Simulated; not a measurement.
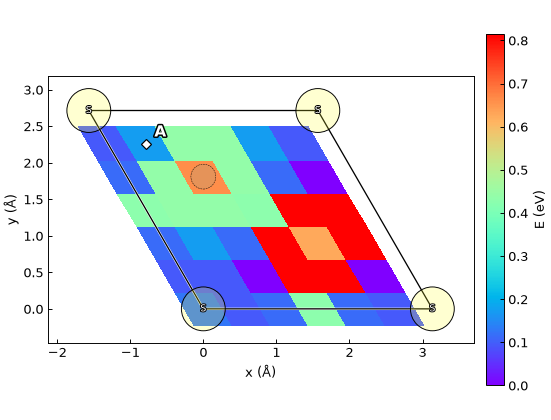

H on a two-dimensional sheet of MoS₂ (1T type) (3 atoms of substrate and one adsorbate in a 1 × 1 cell). H is moved over the surface cell; relaxed at each place: the height of the adsorbate's atoms; substrate rigid; the origin of the map has the adsorbate above S3. Places are given modulo a cell vector. The map is drawn in real space over the plane of the surface. The scan uses a 6 × 6 grid; 10 points were computed and 26 follow by symmetry. Energies are in eV, from the lowest grid point. At some places the adsorbate sinks to or below the level of the top layer. With one adsorbate in each 1 × 1 cell, its nearest image is 3.1 Å away, so neighbouring adsorbates interact. Method: DFT PBE+D3(BJ), scalar-relativistic, plane waves, PAW. Settings: cutoff 420 eV, k-mesh 9×9×1, gaussian smearing 0.1 eV, spin-polarised.

Drawn: one coloured cell a grid point, labelled circles for the atoms of the top layer and small ones for the second layer, the outline of one cell of the plane, the point A.

Is A at rest? If not, where is it pushed?

Answer. A, at (1/6, 5/6) of the cell vectors, is not a stationary point. The computed force is 0.28 eV/Å in the plane, pointing up and left in the picture (components −0.24 and 0.14 eV/Å).

PAW datasets: the set soft_1.

The run behind this (4 atoms in its input) took 7.1 min on one thread of Intel Xeon 6975P-C (Granite Rapids). Launch command: `dft run input.yaml --threads 1 --pin off --max-ram 3072MiB --backend cpu --events-out ev --progress --plain --runs-dir out`. The host was shared, so the time is rough. The program was a development build.
